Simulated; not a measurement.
# Run report: YbCuSb, single-point calculation

- system: YbCuSb (P6₃mc, 6 atoms in the cell)
- method: DFT PBEsol, scalar-relativistic, plane waves, PAW, no spin polarisation

The structure derives from a Materials Project entry. Figures and captions count atoms from 1; the log counts them from 0 in places.

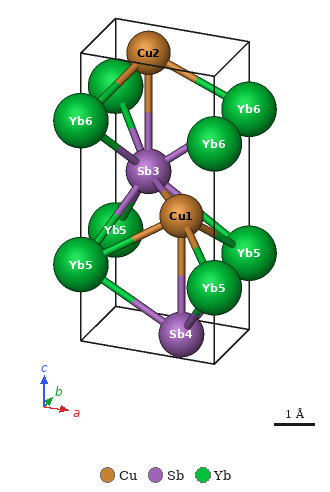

The input geometry (ball-and-stick view of the cell of the calculation, seen slightly off an axis; atoms are numbered from 1 in the order of the input). An atom can appear more than once, as a periodic image.

Key numbers

| quantity | value |
| --- | --- |
| outcome | converged |
| space group (tolerance 0.01 Å) | P6₃mc (186) |
| electrons treated | 116 |
| free energy | −53350.6807 eV |
| Fermi energy | 13.666 eV |
| gap on the k-point mesh | none (metallic) |
| pressure | −3.91 GPa |
| largest force (length of the vector) | 0.154 eV/Å |
| hardware | 8 threads of Arm Neoverse V1, 24 GiB of memory available, shared host |
| wall time | 3.8 s (CPU time 27 s) |
| peak memory | 0.76 GiB |

The input
```yaml
crystal:
  lattice:
    - [4.52162221, 0.0, 0.0]
    - [-2.2608111, 3.9158397, 0.0]
    - [0.0, 0.0, 7.47975487]
  atoms:
    - { symbol: Cu, position: [0.6666666667, 0.3333333333, 0.447669] }
    - { symbol: Cu, position: [0.3333333333, 0.6666666667, 0.947669] }
    - { symbol: Sb, position: [0.3333333333, 0.6666666667, 0.536139] }
    - { symbol: Sb, position: [0.6666666667, 0.3333333333, 0.036139] }
    - { symbol: Yb, position: [0.0, 0.0, 0.265192] }
    - { symbol: Yb, position: [0.0, 0.0, 0.765192] }
basis:
  ecutwfc: 420
kpoints:
  mp_grid: { grid: [6, 6, 4] }
hamiltonian:
  xc: pbesol
scf:
  occupations: { method: gaussian, width: 0.1 }
output:
  forces: true
  stress: true
  eigenvalues: true
```

Launched with:
```bash
dft run input.yaml --threads 8 --pin off --max-ram 14336MiB --backend cpu --events-out ev --progress --plain --runs-dir out
```

What the program printed
```
Engine: dft, aarch64-unknown-linux-gnu
Pseudopotentials: kind: paw
Pseudopotential: Cu, paw, valence charge 19, recommended cutoff 420 eV (normal), Cu.paw
Pseudopotential: Sb, paw, valence charge 15, recommended cutoff 420 eV (normal), Sb.paw
Pseudopotential: Yb, paw, valence charge 24, recommended cutoff 420 eV (normal), Yb.paw
Functional definition: PBEsol
  exchange = pbesol_x
  correlation = pbesol_c
Crystal: 6 atoms, lattice volume = 132.436 Å³
Basis set: ecut = 420 eV, 2575 PW (Γ), exchange–correlation on 64×64×100 points (8 copies of the dense FFT grid, shifted against one another)
Bands: 70, of which v1, the nominal top of the filled ones, is band 58 counted from 1 (57 counted from 0)
Symmetry: 12 space group operations
Space group: P63mc (ITA 186), of the structure as read, at distance tolerance 5.1e-5 Å
k-points: 21 of 144 (time reversal used)
Non-local potential: Cu, projectors of the file, l = 0: 3, l = 1: 2, l = 2: 3, l = 3: 1
Non-local potential: Sb, projectors of the file, l = 0: 2, l = 1: 2, l = 2: 2, l = 3: 2
Non-local potential: Yb, projectors of the file, l = 0: 3, l = 1: 2, l = 2: 2, l = 3: 3
PAW form: soft (Blöchl's): semilocal exchange-correlation on the pseudo side does not see the compensation charge
PAW frozen core: Cu, regenerated for the run's functional, and the local potential with it (the file was generated under x = pbe(κ = 0.804, μ = 0.2195149727645171), c = pbe(β = 0.06672455060314922))
PAW frozen core: Sb, regenerated for the run's functional, and the local potential with it (the file was generated under x = pbe(κ = 0.804, μ = 0.2195149727645171), c = pbe(β = 0.06672455060314922))
PAW frozen core: Yb, regenerated for the run's functional, and the local potential with it (the file was generated under x = pbe(κ = 0.804, μ = 0.2195149727645171), c = pbe(β = 0.06672455060314922))
PAW one-centre angular grid: Cu, 590 points (default); XC on 64 Gauss nodes
PAW one-centre angular grid: Sb, 590 points (default); XC on 64 Gauss nodes
PAW one-centre angular grid: Yb, 590 points (default); XC on 64 Gauss nodes
Initial density: superposition of atomic densities (neutral atoms: chi_scale 0, normalization atom), corrected by the library's trained network
Initial wavefunctions: pseudopotential atomic-orbital guess
Functional: x = pbesol(κ = 0.804, μ = 0.12345679012345678), c = pbesol(β = 0.046)
SCF iter   1: F=—  HF=-53350.729060 eV  |F-HF|=—  |Δ(HF+E_count)|=         —  Δρ=1.76e-2  dr2=3.76e-1  ethr=1.77e-3  ⟨swp⟩=6.2  Hψ=6321  notcnv=0  defer=4
preconditioner: auto → Resta (q_TF=auto, 2.669 Å⁻¹)  ε∞=6.2  [insulator: Δε(μ)=0.183 eV  Ē_g=13.861 eV  σ=0.100 eV  W_gap=0.65  n_scr=36 (ndim 8)  ℏωp=31.6 eV  f_vac=0.003  D(μ)=1.06/eV (n_scr^D=2)  ε∞_Penn≈6.2]
SCF iter   2: F=—  HF=-53350.688008 eV  |F-HF|=—  |Δ(HF+E_count)|=   4.11e-2  Δρ=3.87e-3  dr2=2.71e-2  ethr=3.24e-4  ⟨swp⟩=2.5  Hψ=2660  notcnv=0  defer=76
preconditioner: auto → Kerker (q_TF=auto, 2.669 Å⁻¹)  [metal: Δε(μ)=0.085 eV  Ē_g=13.857 eV  σ=0.100 eV  W_gap=0.40  n_scr=36 (ndim 8)  ℏωp=31.6 eV  f_vac=0.003  D(μ)=1.72/eV (n_scr^D=2)]
SCF iter   3: F=—  HF=-53350.683048 eV  |F-HF|=—  |Δ(HF+E_count)|=   4.96e-3  Δρ=2.34e-3  dr2=1.19e-2  ethr=2.33e-5  ⟨swp⟩=2.0  Hψ=2230  notcnv=0  defer=76
SCF iter   4: F=—  HF=-53350.680575 eV  |F-HF|=—  |Δ(HF+E_count)|=   2.47e-3  Δρ=7.93e-4  dr2=8.91e-4  ethr=1.03e-5  ⟨swp⟩=2.0  Hψ=2114  notcnv=0  defer=76
SCF iter   5: F=—  HF=-53350.680789 eV  |F-HF|=—  |Δ(HF+E_count)|=   2.14e-4  Δρ=3.80e-4  dr2=3.10e-4  ethr=7.68e-7  ⟨swp⟩=2.0  Hψ=2406  notcnv=0  defer=76
SCF iter   6: F=—  HF=-53350.680714 eV  |F-HF|=—  |Δ(HF+E_count)|=   7.55e-5  Δρ=1.87e-4  dr2=5.42e-5  ethr=2.67e-7  ⟨swp⟩=2.0  Hψ=2222  notcnv=0  defer=76
SCF iter   7: F=—  HF=-53350.680724 eV  |F-HF|=—  |Δ(HF+E_count)|=   1.01e-5  Δρ=1.37e-4  dr2=2.09e-5  ethr=4.68e-8  ⟨swp⟩=2.0  Hψ=2491  notcnv=0  defer=76
SCF iter   8: F=—  HF=-53350.680735 eV  |F-HF|=—  |Δ(HF+E_count)|=   1.12e-5  Δρ=3.29e-5  dr2=1.56e-6  ethr=1.80e-8  ⟨swp⟩=1.5  Hψ=1478  notcnv=0  defer=76
SCF iter   9: F=—  HF=-53350.680735 eV  |F-HF|=—  |Δ(HF+E_count)|=   7.20e-8  Δρ=1.63e-5  dr2=3.71e-7  ethr=1.35e-9  ⟨swp⟩=2.0  Hψ=2320  notcnv=0  defer=76
SCF iter  10: F=-53350.680735 eV  HF=-53350.680735 eV  |F-HF|=3.76e-8  |Δ(HF+E_count)|=   2.12e-8  Δρ=5.90e-6  dr2=5.07e-8  ethr=8.62e-11  ⟨swp⟩=11.3  Hψ=8363  notcnv=0
SCF 1 converged in 10 iterations: F = -53350.680735 eV  dr2 = 5.07e-8
  greatest PAW one-centre occupation: 1.000 electrons in one spin orbital (limit 2), on the Cu atom at site 0 (counted from 0), in its partial waves of l = 0
```

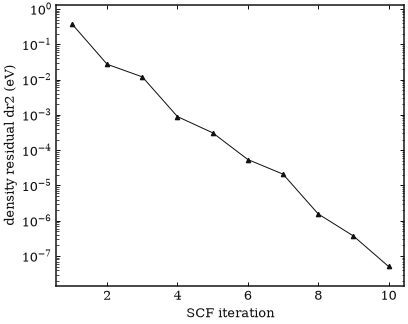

Convergence of the self-consistent field: density residual dr2 against the SCF iteration. The residual falls at every step.

```
SCF converged after 10 iterations
Free energy (F): -53350.680735 eV
Harris-Foulkes:  -53350.680735 eV  (|F-HF|=3.76e-8)
Internal energy: -53350.670151 eV  (E = F + TS)
E sigma→0 (E₀):  -53350.675443 eV
Entropy (-TS):   -0.010584 eV (-1.764 meV/atom)
Fermi energy:    13.665799 eV
--- Per-component energies (eV) ---
  E_band       = -931.406640
  E_kinetic    = 1733.596343
  E_local      = -24131.649180  (includes V_loc(G=0)·N_el)
  E_nonlocal   = 2626.744041
  E_hartree    = 10674.364487
  E_xc         = -779.503102
  E_vxc        = -832.902574  (∫ρ·V_xc dr)
  E_paw        = -26735.031727  (= ΣΔE_a)
  E_vpaw       = -1675.953467  (= ΣTr[D̂ρ^β])
  E_aug_tail   = 0.000562  (compensation charges beyond the density's cutoff)
  E_ewald      = -16742.526083
  E_core_change = 3.334506  (= ΣΔE_core)
  E_smearing   = -0.010584  (= −TS)
  E_closure    = -0.000000  (closes the sum)
  Σ components = -53350.680735   (vs F -53350.680735, Δ=0.00e0)
--- Forces (eV/Å), atoms counted from 1 ---
  atom   1  Cu    -0.00000000    -0.00000000     0.12349167
  atom   2  Cu     0.00000000     0.00000000     0.12349167
  atom   3  Sb     0.00000000     0.00000000    -0.15395556
  atom   4  Sb    -0.00000000    -0.00000000    -0.15395556
  atom   5  Yb    -0.00000000    -0.00000000     0.03045994
  atom   6  Yb     0.00000000     0.00000000     0.03045994
  max |Σ_I F_I| component: 7.90e-6 eV/Å
--- Stress (GPa, compression-positive) ---
       -3.765343       0.000000      -0.000000
        0.000000      -3.765343      -0.000000
       -0.000000      -0.000000      -4.211676
  P = ⅓ Tr σ = -3.9141 GPa (-39.141 kbar)
--- Band table (eV; the first three rows and the last of 21) ---
  k-point 0: bands = ["-99.0445", "-99.0445", "-56.6104", "-56.6104", "-56.6104", "-56.6104", "-56.5094", "-56.5094", "-37.7642", "-37.7590", "-15.2367", "-15.2367", "-15.2359", "-15.2359", "-15.2203", "-15.2203", "-15.2191", "-15.2191", "-15.2184", "-15.2181", "-10.3007", "-10.1508", "-10.1508", "-10.1293", "-10.1293", "-10.1054", "2.5516", "3.8246", "8.0904", "9.5194", "9.5194", "9.7739", "9.7739", "10.0443", "10.3111", "10.3111", "10.4721", "10.4721", "10.6563", "12.1111", "12.1111", "12.9615", "12.9615", "13.0130", "13.2009", "13.3305", "13.3308", "13.3310", "13.3310", "13.3771", "13.3771", "13.4084", "13.4084", "13.4274", "13.4297", "13.9451", "14.1935", "14.1935", "14.2073", "14.5090", "14.5503", "14.6950", "14.6950", "15.5488", "15.5488", "17.5207", "17.5207", "18.2015", "18.2015", "18.2610"]
  k-point 1: bands = ["-99.0445", "-99.0445", "-56.6104", "-56.6104", "-56.6104", "-56.6104", "-56.5094", "-56.5094", "-37.7635", "-37.7598", "-15.2367", "-15.2367", "-15.2361", "-15.2361", "-15.2200", "-15.2200", "-15.2192", "-15.2192", "-15.2184", "-15.2181", "-10.2728", "-10.1477", "-10.1477", "-10.1346", "-10.1325", "-10.1325", "2.6965", "3.5754", "8.5020", "9.5582", "9.5582", "9.7383", "9.7383", "9.8911", "10.3291", "10.3291", "10.4413", "10.4413", "10.7824", "12.2423", "12.2423", "12.2589", "12.8707", "12.8707", "13.2262", "13.3280", "13.3371", "13.3383", "13.3383", "13.3858", "13.3858", "13.4046", "13.4046", "13.4277", "13.4294", "13.4659", "13.8276", "13.8276", "14.3648", "14.5863", "14.8764", "14.8764", "15.8097", "15.8097", "15.8556", "17.1880", "17.1880", "17.6684", "18.3064", "19.1761"]
  k-point 2: bands = ["-99.0445", "-99.0445", "-56.6104", "-56.6104", "-56.6104", "-56.6104", "-56.5094", "-56.5094", "-37.7616", "-37.7616", "-15.2364", "-15.2364", "-15.2364", "-15.2364", "-15.2196", "-15.2196", "-15.2196", "-15.2196", "-15.2182", "-15.2182", "-10.2044", "-10.2044", "-10.1401", "-10.1401", "-10.1401", "-10.1401", "3.0889", "3.0889", "9.3311", "9.3311", "9.6498", "9.6498", "9.6498", "9.6498", "10.3791", "10.3791", "10.3791", "10.3791", "11.2537", "11.2537", "12.5694", "12.5694", "12.5694", "12.5694", "13.2850", "13.2850", "13.3595", "13.3595", "13.3595", "13.3595", "13.3635", "13.3635", "13.4285", "13.4285", "13.5019", "13.5019", "13.5019", "13.5019", "14.5967", "14.5967", "15.3660", "15.3660", "15.3660", "15.3660", "17.0000", "17.0000", "18.1456", "18.1456", "18.1456", "18.1456"]
  k-point 20: bands = ["-99.0445", "-99.0445", "-56.6104", "-56.6104", "-56.6104", "-56.6104", "-56.5094", "-56.5094", "-37.7610", "-37.7610", "-15.2367", "-15.2367", "-15.2354", "-15.2354", "-15.2190", "-15.2190", "-15.2190", "-15.2190", "-15.2158", "-15.2158", "-10.1885", "-10.1885", "-10.1788", "-10.1788", "-10.1707", "-10.1707", "4.0411", "4.0411", "8.4820", "8.4820", "9.3206", "9.3206", "9.9135", "9.9135", "10.2502", "10.2502", "10.4897", "10.4897", "10.5724", "10.5724", "10.6771", "10.6771", "11.9245", "11.9245", "13.3191", "13.3191", "13.3492", "13.3492", "13.3510", "13.3510", "13.3852", "13.3852", "13.4027", "13.4027", "13.4240", "13.4240", "13.4251", "13.4251", "14.5571", "14.5571", "16.3835", "16.3835", "16.9012", "16.9012", "18.0507", "18.0507", "18.2581", "18.2581", "18.3570", "18.3570"]
```

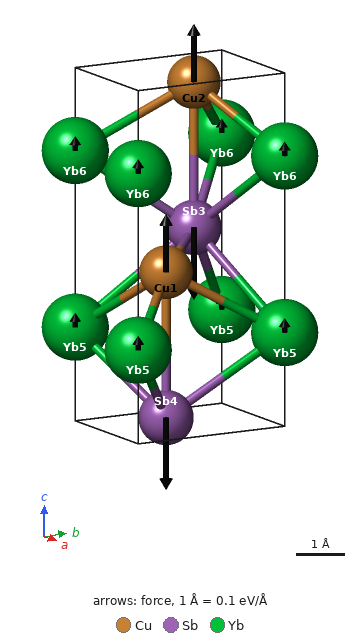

Forces on the atoms as black arrows (ball-and-stick view of the cell of the calculation, seen slightly off an axis; atoms are numbered from 1 in the order of the input). The largest act on Sb3, Sb4 (0.15 eV/Å); Cu1, Cu2 (0.12 eV/Å). The geometry is not a stationary point of this energy.

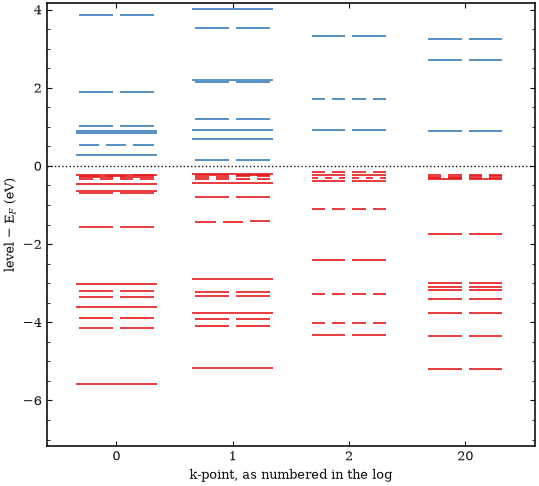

Kohn–Sham levels near the Fermi level (dotted) at the few k-points that the log prints; levels within 0.02 eV of each other stand side by side. The system is metallic on the full mesh.
